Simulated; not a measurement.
# Native defects in LiF

Native defects in LiF (Fm3̄m): an F interstitial (F_i), placed in a void with 8 neighbours; a Li vacancy (V_Li); a Li interstitial (Li_i), placed in a void with 8 neighbours; an F vacancy (V_F). All were run with HSE06. Each line is the lowest formation energy of one defect, its slope the charge, its dots the transition levels.

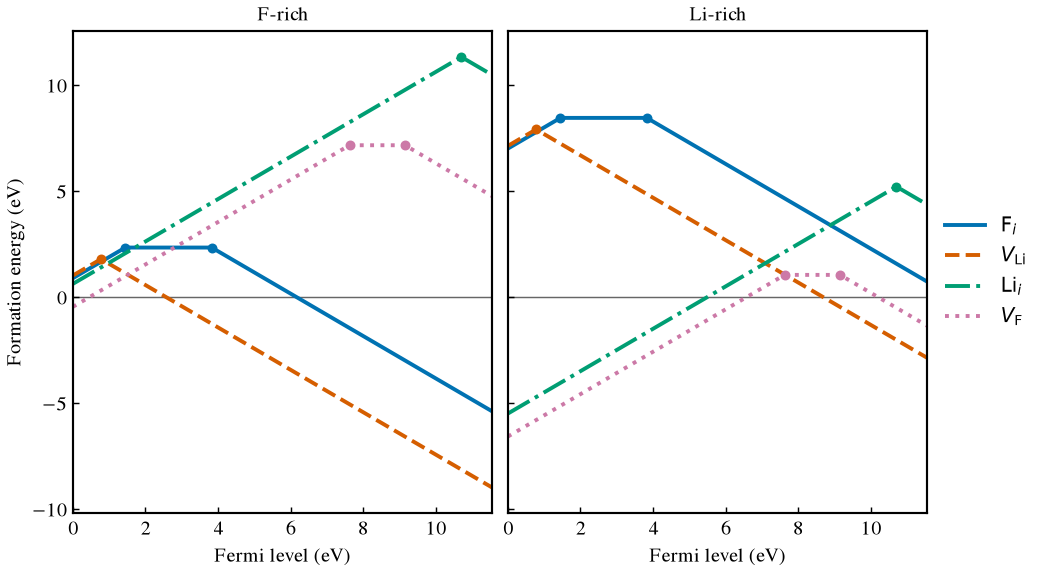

Under F-rich conditions the cheapest of these four at the valence edge is V_F (+1, −0.47 eV) and at the conduction edge V_Li (−1, −8.99 eV). The cheapest positive and the cheapest negative defect cost the same with the Fermi level 1.52 eV above the valence edge; with these defects alone it would settle close to there. Under Li-rich conditions the cheapest of these four at the valence edge is V_F (+1, −6.58 eV) and at the conduction edge V_Li (−1, −2.87 eV). Antisites weren't run.

| defect | charge states | transition levels above the valence edge (eV) |
| --- | --- | --- |
| F_i | +1 to −1 | +1/0 at 1.45 and 0/−1 at 3.83 |
| V_Li | +1 to −1 | +1/−1 at 0.78 |
| Li_i | +1 to −1 | +1/−1 at 10.70 |
| V_F | +1 to −1 | +1/0 at 7.62 and 0/−1 at 9.15 |

Charged states carry finite-size corrections of up to 0.53 eV. Where a line runs below zero the crystal would take up the defect until the Fermi level has moved. The gap is 11.55 eV in HSE06; for gaps this wide it too falls short as a rule. Each limit is set by that element alone; where another compound of these elements is stable, the true range is narrower.

Values given without a source come from calculations.

Wall times in the study that this comes from, which may hold more runs than are used here, on shared hosts:

| run | level | formula | atoms | charge | k-mesh | cutoff | hardware | runs | wall time |
| --- | --- | --- | --- | --- | --- | --- | --- | --- | --- |
| relaxation of atoms, from a saved state | HSE06 | Li27F28; Li28F27; Li27F26 | 53 to 55 | -1 to +1 | 1×1×1 | 420 eV | 8 threads of Arm Neoverse V2 | 6 | 11 to 60 s each |
| relaxation of atoms, from a saved state | HSE06, spin-polarised | Li27F28; Li28F27; Li27F26 | 53 to 55 | 0 | 1×1×1 | 420 eV | 8 threads of Arm Neoverse V2 | 3 | 25 s to 2 min each |
| SCF, from a saved state | HSE06 | Li27F28; Li28F27; Li27F26 | 53 to 55 | -1 to +1 | 1×1×1 | 420 eV | 8 threads of Arm Neoverse V2 | 12 | 8.4 to 47 s each |
| SCF and fields at the nuclei, from a saved state | HSE06, spin-polarised | Li27F28; Li28F27; Li27F26 | 53 to 55 | 0 | 1×1×1 | 420 eV | 8 threads of Arm Neoverse V2 | 3 | 24 to 34 s each |
| SCF and bands | HSE06 | LiF | 2 | 0 | 3×3×3 | 420 eV | 8 threads of Arm Neoverse V2 | 6 | 5.1 to 79 s each |
| SCF, from a saved state | HSE06, spin-polarised | Li27F28; Li28F27; Li27F26 | 53 to 55 | 0 | 1×1×1 | 420 eV | 8 threads of Arm Neoverse V2 | 3 | 66 to 97 s each |
| relaxation of atoms, from a saved state | HSE06 | Li26F27 | 53 | -1 to +1 | 1×1×1 | 420 eV | 8 threads of Arm Neoverse V1 | 2 | 23 s to 1.9 min each |
| relaxation of atoms, from a saved state | HSE06, spin-polarised | Li26F27 | 53 | 0 to +1 | 1×1×1 | 420 eV | 8 threads of Arm Neoverse V1 | 2 | 6.8 to 18 min each |
| SCF, from a saved state | HSE06 | Li26F27 | 53 | -1 to +1 | 1×1×1 | 420 eV | 8 threads of Arm Neoverse V1 | 4 | 13 s to 5.9 min each |
| SCF and fields at the nuclei, from a saved state | HSE06, spin-polarised | Li26F27 | 53 | 0 to +1 | 1×1×1 | 420 eV | 8 threads of Arm Neoverse V1 | 2 | 40 s to 4.3 min each |
| SCF and bands | HSE06 | LiF | 2 | 0 | 3×3×3 | 420 eV | 8 threads of Arm Neoverse V1 | 2 | 6.1 to 93 s each |
| SCF, from a saved state | HSE06, spin-polarised | Li26F27 | 53 | 0 to +1 | 1×1×1 | 420 eV | 8 threads of Arm Neoverse V1 | 2 | 95 s to 14 min each |
| place-levels (post-processing) | HSE06 | Li26F27 | 53 | 0 | – | – | 8 threads of Arm Neoverse V1 | 1 | 0.22 s |
| place-levels (post-processing) | HSE06 | Li28F27; Li27F26 | 53 to 55 | 0 | – | – | 8 threads of Arm Neoverse V2 | 2 | 0.13 to 0.14 s each |

Each time is that of one step. Some steps read the files of earlier runs, which need not all be listed here.
